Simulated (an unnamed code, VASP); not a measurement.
# V4GaS8 in two plane-wave programs

Wanted: the spread between two codes on one cell, functional and k mesh.

Method: plane waves, with VASP 6.6.1 beside it; single point at PBE, DFT+U, in the unnamed code.

## (1) The starting structure

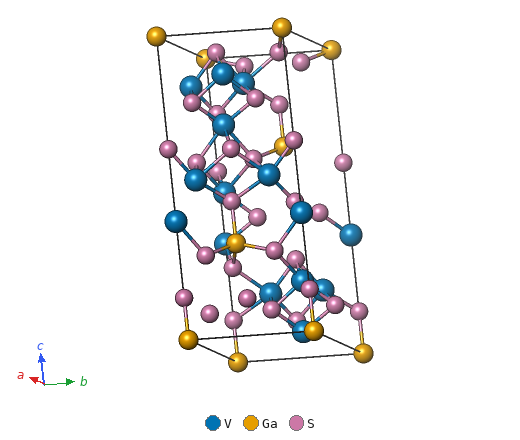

The starting structure, seen from a free direction (vanadium blue, gallium orange, sulfur pink). This picture shows the conventional cell, with its axes. Bonds to atoms that aren't drawn are left out. Some periodic images of atoms are drawn too.

Coordinates:

```cif
data_structure
_symmetry_space_group_name_H-M 'R3m:H'
_symmetry_Int_Tables_number 160
_cell_length_a 6.7990
_cell_length_b 6.7990
_cell_length_c 16.7820
_cell_angle_alpha 90.000
_cell_angle_beta 90.000
_cell_angle_gamma 120.000
_cell_volume 671.84
loop_
_atom_site_label
_atom_site_type_symbol
_atom_site_symmetry_multiplicity
_atom_site_Wyckoff_symbol
_atom_site_fract_x
_atom_site_fract_y
_atom_site_fract_z
_atom_site_occupancy
V1 V 9 b 0.19430 0.38860 0.20010 1
V2 V 3 a 0.33333 0.66667 0.05697 1
Ga1 Ga 3 a 0.00000 0.00000 0.00000 1
S1 S 3 a 0.00000 0.00000 0.13840 1
S2 S 9 b 0.84937 0.69873 0.28503 1
S3 S 9 b 0.50193 0.00387 0.12257 1
S4 S 3 a 0.33333 0.66667 0.29517 1
```

## (2) the unnamed code: single point, PBE, DFT+U

The unnamed code runs on its default PAW (the set named soft_2) files.

With cell and atoms fixed, the geometry can't cause a difference; cores, projectors, grids and the points listed under the comparison can.

Contents of input.yaml:

```yaml
crystal:
  lattice:
    - [3.3995, 1.9627022401, 5.594]
    - [-3.3995, 1.9627022401, 5.594]
    - [0.0, -3.9254044802, 5.594]
  atoms:
    - { symbol: V, position: [0.3944, 0.3944, 0.8115], spin: 2.0 }
    - { symbol: V, position: [0.8115, 0.3944, 0.3944], spin: 2.0 }
    - { symbol: V, position: [0.3944, 0.8115, 0.3944], spin: 2.0 }
    - { symbol: V, position: [0.3903, 0.3903, 0.3903], spin: -2.0 }
    - { symbol: Ga, position: [0.0, 0.0, 0.0] }
    - { symbol: S, position: [0.1384, 0.1384, 0.1384] }
    - { symbol: S, position: [0.1344, 0.1344, 0.5863] }
    - { symbol: S, position: [0.5863, 0.1344, 0.1344] }
    - { symbol: S, position: [0.1344, 0.5863, 0.1344] }
    - { symbol: S, position: [0.6245, 0.6245, 0.1187] }
    - { symbol: S, position: [0.1187, 0.6245, 0.6245] }
    - { symbol: S, position: [0.6245, 0.1187, 0.6245] }
    - { symbol: S, position: [0.6285, 0.6285, 0.6285] }
hamiltonian:
  xc: pbe
  pseudopotentials: { kind: paw }
  hubbard: { sites: [{ species: V, l: d, u_eff: 3.2 }] }
magnetization:
  spin_polarized: true
kpoints:
  mp_grid: { grid: [6, 6, 6] }
scf:
  occupations: { method: fermi_dirac, width: 0.05 }
  n_extra_bands: 13
output:
  forces: true
  stress: true
  eigenvalues: true
```

Launch:

```
dft run input.yaml --threads 4 --pin off --max-ram 9216MiB --backend cpu --events-out ev --progress --plain --runs-dir out
```

Numbers of over 12 decimals in the logs are rounded to 6 here.

What it wrote:

```text
Warning: the band count 70 (scf.n_extra_bands) hosts the net moment |M| = 4.0000 μB (N_el = 113) but caps the reachable moment at 2·n_bands − N_el = 27.0000 μB, below the 74 bands that the automatic rule leaves for it — a moment growing past the seed, or the majority channel's smearing tail, pins there with fewer empty majority states than that count leaves; raise or omit scf.n_extra_bands unless the cap is intended
V: projections on atomic orbitals take those of the free atom [Ne] 3s2 3p6 3d3 4s2, of charge +0.00 (hamiltonian.pseudopotentials.projection_atoms); the dataset's partial waves leave at most 5.8e-7 of an orbital's norm unspanned inside its sphere
Ga: projections on atomic orbitals take those of the free atom [Ar] 3d10 4s2 4p1, of charge +0.00 (hamiltonian.pseudopotentials.projection_atoms); the dataset's partial waves leave at most 1.1e-6 of an orbital's norm unspanned inside its sphere
S: projections on atomic orbitals take those of the free atom [Ne] 3s2 3p4, of charge +0.00 (hamiltonian.pseudopotentials.projection_atoms); the dataset's partial waves leave at most 1.6e-7 of an orbital's norm unspanned inside its sphere
scf.n_extra_bands = 13 over 57 filled bands (N_el = 113.0): the run solves 70 bands
Engine: dft, aarch64-unknown-linux-gnu
Pseudopotentials: kind: paw
Pseudopotential: V, paw, valence charge 13, recommended cutoff 420 eV (normal), V.paw
Pseudopotential: Ga, paw, valence charge 13, recommended cutoff 420 eV (normal), Ga.paw
Pseudopotential: S, paw, valence charge 6, recommended cutoff 420 eV (normal), S.paw
Functional definition: PBE
  parameter kappa = 0.804
  parameter beta = 0.066725
  exchange = pbe_x(kappa = kappa, mu = beta*pi^2/3)
  correlation = pbe_c(beta = beta)
Crystal: 13 atoms, lattice volume = 223.946 Å³
Basis set: ecut = 420 eV, 4369 PW (Γ), exchange–correlation on 96×96×96 points (8 copies of the dense FFT grid, shifted against one another)
Bands: 70, of which v1, the nominal top of the filled ones, is band 57 counted from 1 (56 counted from 0)
Symmetry: 6 space group operations
Space group: R3m (ITA 160), of the structure as read, at distance tolerance 6.1e-5 Å
Magnetic group: BNS 160.65 (UNI 1295), of the structure as read, at distance tolerance 6.1e-5 Å
k-points: 32 of 216 (time reversal used)
Non-local potential: V, projectors of the file, l = 0: 3, l = 1: 2, l = 2: 3, l = 3: 1
Non-local potential: Ga, projectors of the file, l = 0: 2, l = 1: 2, l = 2: 3, l = 3: 1
Non-local potential: S, projectors of the file, l = 0: 2, l = 1: 2, l = 2: 2
PAW form: soft (Blöchl's): semilocal exchange-correlation on the pseudo side does not see the compensation charge
PAW one-centre angular grid: V, 590 points (default); XC on 64 Gauss nodes
PAW one-centre angular grid: Ga, 590 points (default); XC on 64 Gauss nodes
PAW one-centre angular grid: S, 110 points (default); XC on 64 Gauss nodes
Initial density: superposition of atomic densities (chi_scale 0.1, normalization cell, long waves kept (reshape's long-wave potential 0.02 eV rms))
Starting moments: Σ|m| = 8 μB on 4 of 13 sites
Initial wavefunctions: pseudopotential atomic-orbital guess
Functional: x = pbe(κ = 0.804, μ = 0.219515), c = pbe(β = 0.066725)
SCF iter   1: F=—  HF=-22649.697187 eV  |F-HF|=—  |Δ(HF+E_count)|=         —  Δρ=3.04e-2 (↑3.04e-2 ↓3.02e-2)  dr2=1.58e1  dr2_m=7.28e-1  M=2.308 μB ∫|m|=8.533 μB  β_m=0.30  ethr=3.10e-3  ⟨swp⟩=6.0  Hψ=16273  notcnv=0  defer=1
preconditioner: auto → Kerker (q_TF=auto, 2.434 Å⁻¹)  [metal: Δε(μ)=0.000 eV  Ē_g=8.143 eV  σ=0.050 eV  W_gap=0.00  n_scr=58 (ndim 8)  ℏωp=22.3 eV  f_vac=0.000  D(μ)=11.98/eV (n_scr^D=112)]
spin=Collinear: Kerker preconditioning applied to the charge; magnetization (m = ρ↑ − ρ↓) channel mixes plain (no charge-response kernel on spin).
SCF iter   2: F=—  HF=-22649.231299 eV  |F-HF|=—  |Δ(HF+E_count)|=   4.66e-1  Δρ=2.40e-2 (↑2.23e-2 ↓2.40e-2)  dr2=9.70e0  dr2_m=4.05e-1  M=2.895 μB ∫|m|=8.487 μB  β_m=0.30  ethr=3.10e-3  ⟨swp⟩=2.0  Hψ=5637  notcnv=0  defer=290
SCF iter   3: F=—  HF=-22648.098869 eV  |F-HF|=—  |Δ(HF+E_count)|=    1.13e0  Δρ=2.80e-2 (↑2.80e-2 ↓2.64e-2)  dr2=6.27e0  dr2_m=6.99e-1  M=1.388 μB ∫|m|=8.516 μB  β_m=0.30  ethr=3.10e-3  ⟨swp⟩=3.3  Hψ=9208  notcnv=0  defer=289
SCF iter   4: F=—  HF=-22647.790207 eV  |F-HF|=—  |Δ(HF+E_count)|=   3.09e-1  Δρ=1.23e-2 (↑1.23e-2 ↓9.35e-3)  dr2=5.81e-1  dr2_m=1.49e-1  M=2.170 μB ∫|m|=8.484 μB  β_m=0.30  ethr=3.10e-3  ⟨swp⟩=2.7  Hψ=7607  notcnv=0  defer=359
SCF iter   5: F=—  HF=-22647.977570 eV  |F-HF|=—  |Δ(HF+E_count)|=   1.87e-1  Δρ=1.28e-2 (↑9.24e-3 ↓1.28e-2)  dr2=7.40e-1  dr2_m=1.44e-1  M=2.948 μB ∫|m|=8.564 μB  β_m=0.30  ethr=5.14e-4  ⟨swp⟩=2.9  Hψ=7593  notcnv=0  defer=361
SCF iter   6: F=—  HF=-22648.089252 eV  |F-HF|=—  |Δ(HF+E_count)|=   1.12e-1  Δρ=6.00e-3 (↑6.00e-3 ↓5.34e-3)  dr2=4.63e-2  dr2_m=5.50e-2  M=2.821 μB ∫|m|=8.531 μB  β_m=0.30  ethr=5.14e-4  ⟨swp⟩=2.8  Hψ=5877  notcnv=0  defer=336
SCF iter   7: F=—  HF=-22648.197837 eV  |F-HF|=—  |Δ(HF+E_count)|=   1.09e-1  Δρ=5.13e-3 (↑5.13e-3 ↓3.55e-3)  dr2=1.75e-2  dr2_m=3.48e-2  M=2.895 μB ∫|m|=8.548 μB  β_m=0.30  ethr=4.09e-5  ⟨swp⟩=2.2  Hψ=7423  notcnv=0  defer=349
[...]
spin=Collinear: Resta preconditioning applied to the charge; magnetization (m = ρ↑ − ρ↓) channel mixes plain (no charge-response kernel on spin).
[...]
SCF iter   8: F=—  HF=-22648.791473 eV  |F-HF|=—  |Δ(HF+E_count)|=   2.32e-3  Δρ=1.67e-4 (↑1.67e-4 ↓9.26e-5)  dr2=2.48e-4  dr2_m=1.03e-5  M=5.000 μB ∫|m|=8.069 μB  ethr=1.58e-7  ⟨swp⟩=1.0  Hψ=45655  notcnv=0
SCF iter   9: F=—  HF=-22648.792095 eV  |F-HF|=—  |Δ(HF+E_count)|=   6.22e-4  Δρ=7.16e-5 (↑7.16e-5 ↓4.99e-5)  dr2=4.76e-5  dr2_m=1.98e-6  M=5.000 μB ∫|m|=8.075 μB  ethr=2.62e-7  ⟨swp⟩=1.0  Hψ=44839  notcnv=0
SCF iter  10: F=—  HF=-22648.792310 eV  |F-HF|=—  |Δ(HF+E_count)|=   2.15e-4  Δρ=2.70e-5 (↑2.70e-5 ↓1.66e-5)  dr2=4.94e-6  dr2_m=3.26e-7  M=5.000 μB ∫|m|=8.076 μB  ethr=5.14e-8  ⟨swp⟩=1.0  Hψ=45096  notcnv=0
SCF iter  11: F=—  HF=-22648.792324 eV  |F-HF|=—  |Δ(HF+E_count)|=   1.49e-5  Δρ=6.68e-6 (↑6.68e-6 ↓5.82e-6)  dr2=3.02e-7  dr2_m=3.46e-8  M=5.000 μB ∫|m|=8.076 μB  ethr=5.30e-9  ⟨swp⟩=1.0  Hψ=44628  notcnv=0
SCF iter  12: F=—  HF=-22648.792326 eV  |F-HF|=—  |Δ(HF+E_count)|=   1.94e-6  Δρ=5.64e-6 (↑5.64e-6 ↓3.53e-6)  dr2=1.84e-7  dr2_m=1.58e-8  M=5.000 μB ∫|m|=8.076 μB  ethr=3.38e-10  ⟨swp⟩=1.0  Hψ=45311  notcnv=0
SCF iter  13: F=-22648.792327 eV  HF=-22648.792327 eV  |F-HF|=2.48e-8  |Δ(HF+E_count)|=   9.46e-7  Δρ=2.12e-6 (↑2.12e-6 ↓1.78e-6)  dr2=3.25e-8  dr2_m=2.50e-9  M=5.000 μB ∫|m|=8.076 μB  ethr=8.85e-11  ⟨swp⟩=1.0  Hψ=45237  notcnv=0
SCF iter  14: F=-22648.792327 eV  HF=-22648.792327 eV  |F-HF|=2.51e-8  |Δ(HF+E_count)|=  1.16e-10  Δρ=2.12e-6 (↑2.12e-6 ↓1.79e-6)  dr2=3.29e-8  dr2_m=2.51e-9  M=5.000 μB ∫|m|=8.076 μB  ethr=2.88e-11  ⟨swp⟩=1.0  Hψ=55510  notcnv=0
SCF 4 converged in 14 iterations: F = -22648.792327 eV  dr2 = 3.29e-8
  greatest PAW one-centre occupation: 1.000 electrons in one spin orbital (limit 2), on the V atom at site 1 (counted from 0), in its partial waves of l = 0
iter 1 solved again at ethr=2.90e-11 eV; its pass at ethr=3.10e-3 eV (dr2=3.27e-8 eV) is discarded
SCF iter   1: F=—  HF=-22648.792327 eV  |F-HF|=—  |Δ(HF+E_count)|=         —  Δρ=2.12e-6 (↑2.12e-6 ↓1.79e-6)  dr2=3.29e-8  dr2_m=2.51e-9  M=5.000 μB ∫|m|=8.076 μB  β_m=0.30  ethr=2.90e-11  ⟨swp⟩=2.8  Hψ=57266  notcnv=0
preconditioner: auto → Resta (q_TF=auto, 2.434 Å⁻¹)  ε∞=7.4  [insulator: Δε(μ)=0.522 eV  Ē_g=8.860 eV  σ=0.050 eV  W_gap=0.98  n_scr=58 (ndim 8)  ℏωp=22.3 eV  f_vac=0.011  D(μ)=0.00/eV (n_scr^D=0)  ε∞_Penn≈7.4]
spin=Collinear: Resta preconditioning applied to the charge; magnetization (m = ρ↑ − ρ↓) channel mixes plain (no charge-response kernel on spin).
SCF iter   2: F=-22648.792327 eV  HF=-22648.792327 eV  |F-HF|=8.08e-9  |Δ(HF+E_count)|=   3.13e-9  Δρ=1.38e-6 (↑1.38e-6 ↓1.19e-6)  dr2=1.36e-8  dr2_m=1.96e-9  M=5.000 μB ∫|m|=8.076 μB  ethr=2.90e-11  ⟨swp⟩=5.4  Hψ=41261  notcnv=0
SCF 5 converged in 2 iterations: F = -22648.792327 eV  dr2 = 1.36e-8
SCF converged after 2 iterations
Stability not told: the SCF's own minimisation came to no verdict on its close; the lowest value that the minimisation read is 1.3e-2 (residual 2.0e-3): no lower mode is shown, and none is ruled out
Magnetization: 5.0000 μB (59.0000 up, 54.0000 down)
Absolute magnetization: 8.2744 μB (∫|ρ↑−ρ↓|, with the PAW one-centre terms)
Spin contamination: 1.2585 ħ² per cell (⟨S²⟩ above its minimum at these occupations)
Per-site moments (μB) at R_I (Å): [(1.582013, 0.928358), (1.604336, 0.928358), (1.582442, 0.928358), (-0.059656, 0.936481), (0.012607, 0.948395), (-0.092125, 0.958084), (-0.060949, 0.948395), (-0.062631, 0.948395), (-0.060931, 0.948395), (-0.102065, 0.928358), (-0.131542, 0.928358), (-0.101952, 0.928358), (-0.184282, 0.942997)]
Free energy (F): -22648.792327 eV
Harris-Foulkes:  -22648.792327 eV  (|F-HF|=8.08e-9)
Internal energy: -22648.792247 eV  (E = F + TS)
E sigma→0 (E₀):  -22648.792287 eV
Entropy (-TS):   -0.000080 eV (-0.006 meV/atom)
Fermi energy:    9.168865 eV
--- Per-component energies (eV) ---
  E_band       = -911.715931
  E_kinetic    = 2329.581303
  E_local      = -9376.535371  (includes V_loc(G=0)·N_el)
  E_nonlocal   = 475.264651
  E_hartree    = 4168.272674
  E_xc         = -1373.396442
  E_vxc        = -1426.479448  (∫ρ·V_xc dr)
  E_hubbard    = 10.736033  (on-site DFT+U / exact-exchange correction)
  E_vhub       = -2.451702  (the Hubbard potential's part of the band-sum identity)
  E_paw        = -11247.097744  (= ΣΔE_a)
  E_vpaw       = -1247.641459  (= ΣTr[D̂ρ^β])
  E_aug_tail   = 0.000916  (compensation charges beyond the density's cutoff)
  E_ewald      = -7635.618266
  E_smearing   = -0.000080  (= −TS)
  E_closure    = 0.000000  (closes the sum)
  Σ components = -22648.792327   (vs F -22648.792327, Δ=0.00e0)
--- Forces (eV/Å), atoms counted from 1 ---
  atom   1  V     -0.05074996    -1.92877401     1.10891686
  atom   2  V      1.70257300     0.98315893     1.22797475
  atom   3  V     -1.69702056     0.92138411     1.10870608
  atom   4  V      0.26448224     0.15342347    -1.50082247
  atom   5  Ga    -0.05258716    -0.03086798     0.02293066
  atom   6  S      0.03605990     0.02075321    -0.86355724
  atom   7  S     -0.02245164    -0.60769236     0.28555328
  atom   8  S      0.49173637     0.28382753     0.23423049
  atom   9  S     -0.53818482     0.28473417     0.28592820
  atom  10  S      0.05653935     1.09027136    -0.87445871
  atom  11  S     -1.11890080    -0.64721886    -0.59437259
  atom  12  S      0.97230156    -0.49728825    -0.87411319
  atom  13  S     -0.04373130    -0.02579351     0.43309913
  max |Σ_I F_I| component: 8.22e-5 eV/Å
--- Stress (GPa, compression-positive) ---
       10.169720       0.335794      -0.410683
        0.335799       9.781931      -0.238445
       -0.410667      -0.238479       8.676617
  P = ⅓ Tr σ = 9.5428 GPa (95.428 kbar)
--- Band table (eV; the first three rows and the last of 224) ---
  k-point 0 ↑: bands = [... 53 lower, 8.0537, 8.1191, 8.1266, 8.4293, 8.6119, 8.6337, 10.1042, 10.1656, ... 9 higher]
  k-point 1 ↑: bands = [... 53 lower, 7.9221, 8.0593, 8.0969, 8.3350, 8.5552, 8.6068, 10.0514, 10.0802, ... 9 higher]
  k-point 2 ↑: bands = [... 53 lower, 7.8931, 8.0140, 8.1552, 8.2253, 8.4980, 8.5266, 9.9380, 10.0708, ... 9 higher]
  k-point 111 ↓: bands = [... 53 lower, 8.7286, 10.2879, 10.4501, 11.1742, 11.2678, 11.2949, 11.5878, 11.9086, ... 9 higher]
Occupation matrices written to <dir>
```

The job ended after 44 min (4 threads of Arm Neoverse V2, shared host; peak memory 8 GiB; 2.9 h of CPU time).

The run ends at a pressure of 9.54 GPa, with forces up to 2.3 eV/Å.

[end of part 1 of 2]

[Lines on the potential files, build, host, timing and source positions are cut from VASP's logs without a mark.]

[Logs are printed without paths, hosts, clocks, repeated set-up lines and the standing remarks that a program may print on its own settings, such as how far it seeks lower states.]

[Hosts, paths, dates, database ids (printed as entryN), source tags and the programs' standing remarks are cut or masked in the printed files.]
